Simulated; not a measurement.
## Ge3As4: an electron-density study

Space group P-43m; not relaxed (largest force 0.3 eV/Å). The cell comes from a database of computed structures, not from a measurement.

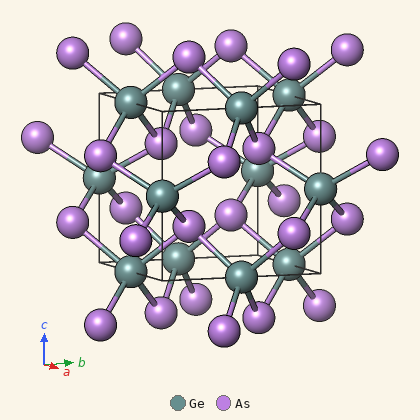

The conventional cell.

```xyz
7
Lattice="5.4641 0.0000 0.0000 0.0000 5.4641 0.0000 0.0000 0.0000 5.4641" Properties=species:S:1:pos:R:3 pbc="T T T"
Ge    0.0000    0.0000    2.7320
Ge    2.7320    0.0000    0.0000
Ge    0.0000    2.7320    0.0000
As    3.9379    3.9379    3.9379
As    1.5262    1.5262    3.9379
As    1.5262    3.9379    1.5262
As    3.9379    1.5262    1.5262
```

Method: DFT PBEsol, scalar-relativistic, plane waves, PAW.

Core electrons are frozen (PAW), so the maps are meaningful between the atoms, not at the nuclei.

### 1. Bonding charge

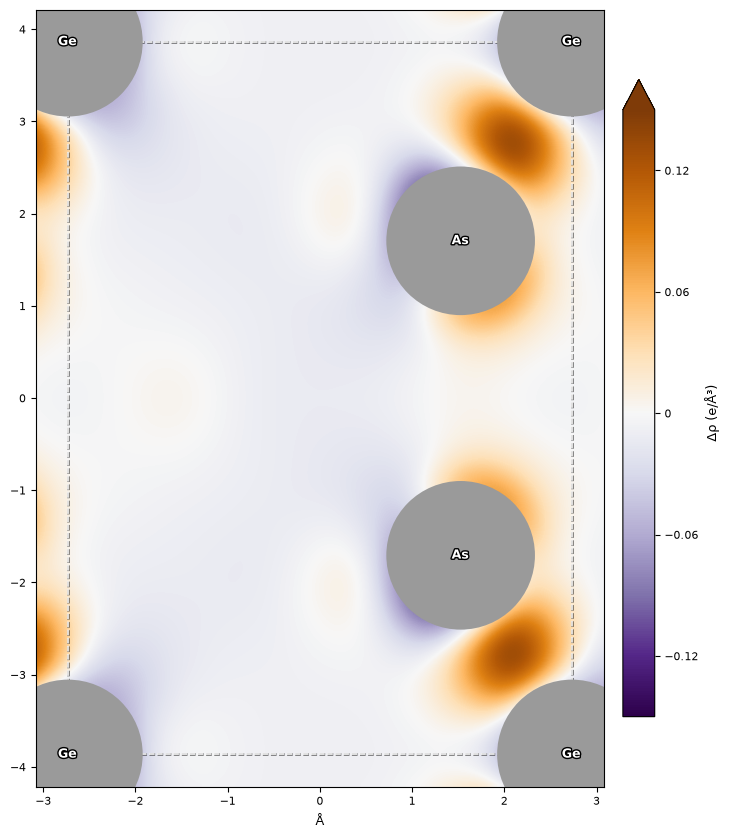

Density of the crystal less the sum of free-atom densities: a map on the (011) plane of the conventional cell, with grey discs over the atomic cores. Cores are masked to 0.8 Å (Ge) and 0.8 Å (As).

Question: What does the deformation density say about the bonding?

Answer: As–Ge (2.47 Å): Δρ is +0.13 e/Å³ at the midpoint, where it peaks: a build-up of bond charge.
Over the whole cell, outside the masked cores, the largest gain, 0.13 e/Å³, lies 1.2 Å from an arsenic nucleus and 1.3 Å from a germanium one, and the largest loss lies at the edge of the masked core of As.
The rearranged charge, half the integral of |Δρ|, is about 0.21 e an atom.
Bader charges: Ge +0.36 and As −0.27 e.

### 2. One group of states

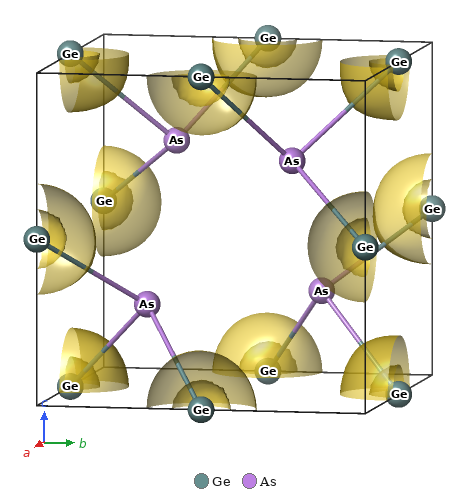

Density of the Kohn–Sham states from −8.9 to −5.9 eV about the Fermi level (the lower third of the occupied valence band), scaled to one electron a cell: yellow surface at 0.02 1/Å³, in the conventional cell seen slightly off an axis.

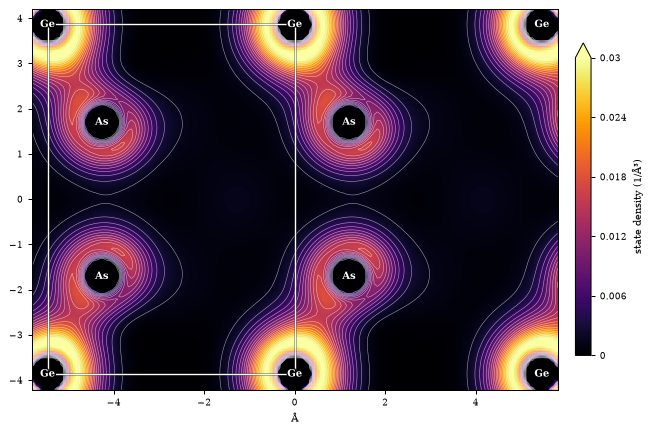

Also shown: a map on the (011̄) plane of the conventional cell.

Question: Which atoms and orbitals make up these states?

Answer: Löwdin projections on the PAW files' atomic orbitals give Ge 4s (45 %), As 4p (30 %) and As 4s (20 %). In space (atomic cells sized by Bader volumes) the density divides as Ge about 50 % and As about 50 %.

### 3. Moving an atom

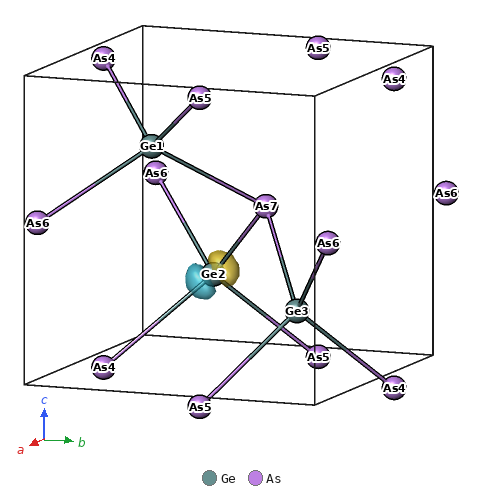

Ge3As4: one atom of the 7-atom cell (and its periodic copies) was moved a little. Density after less density before, yellow at +2 and cyan at −2 e/Å³, seen slightly off an axis; cell a = 5.46 Å, b = 5.46 Å, c = 5.46 Å, α = 90.00°, β = 90.00°, γ = 90.00°. The lobes lie largely inside the PAW sphere, where the density is a smoothed one.

Not relaxed before the move (largest force 0.3 eV/Å).

Question: Find the displaced atom and its direction.

Answer: Ge2 moved towards the yellow lobe, up and to the right in the picture. In the run the shift was 0.05 Å roughly along [−1 2 1] in the axes of the cell drawn.

Question: How much does the computed force on the atom change?

Answer: The force on it changes by 0.53 eV/Å along the move, against it: a stiffness of about 11 eV/Å² for this sublattice shift.

Timing: 3 timed runs behind this (inputs of 7 atoms) needed 26 s to 3.5 min of wall time each, on 2 threads of Intel Xeon at 2.5 GHz (Skylake/Cascade Lake). Launch command: `dft run input.yaml --threads 2 --pin off --max-ram 4096MiB --backend cpu --events-out ev --progress --plain --runs-dir out`. The hosts were shared, and the program was a development build.
